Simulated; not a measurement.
# Phonon branches of Ag

Ag in the hexagonal space group P6₃/mmc, a = 2.866 Å and c = 4.698 Å. The plot shows phonons computed with PBEsol by linear response on a 6 × 6 × 4 mesh of wavevectors (a plane-wave cutoff of 420 eV and 18 × 18 × 12 k-points), at the computed lattice constants. The density of states beside it is slightly smoothed.

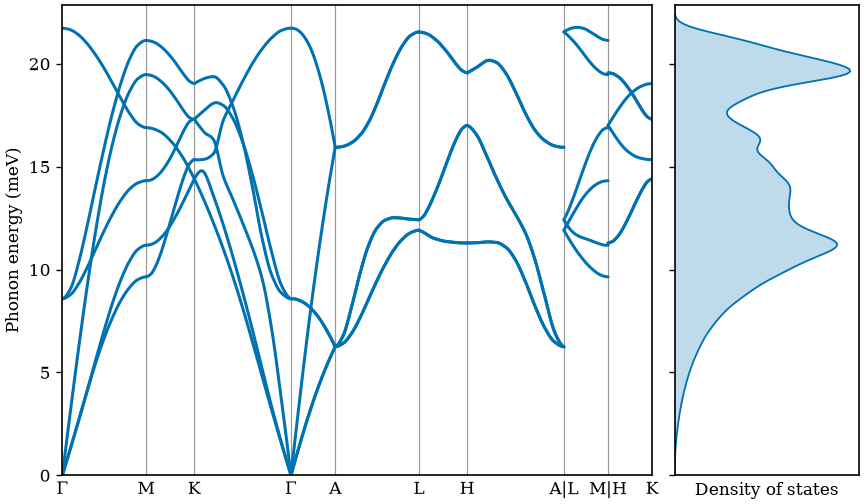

With two atoms in the primitive cell there are six branches, three of them acoustic. On the lines shown the spectrum ends at 21.8 meV, at Γ. Half of the modes lie below 13.8 meV.

| point | frequencies (meV) |
| --- | --- |
| Γ | 0.0 (3×), 8.6 (2×), 21.7 |
| M | 9.6, 11.2, 14.3, 16.9, 19.5, 21.1 |
| K | 14.4 (2×), 15.3, 17.3 (2×), 19.0 |
| A | 6.2 (4×), 15.9 (2×) |
| L | 11.9 (2×), 12.4 (2×), 21.5 (2×) |
| H | 11.3 (2×), 17.0 (2×), 19.6 (2×) |

This is not the usual form of Ag, which has the space group Fm3̄m.

The run (DFPT phonons, PBEsol, Ag, 2 atoms, k-mesh 18×18×12, cutoff 420 eV, q-mesh 6×6×4) took 20 min on 4 threads of Intel Xeon 6975P-C (Granite Rapids), shared host.
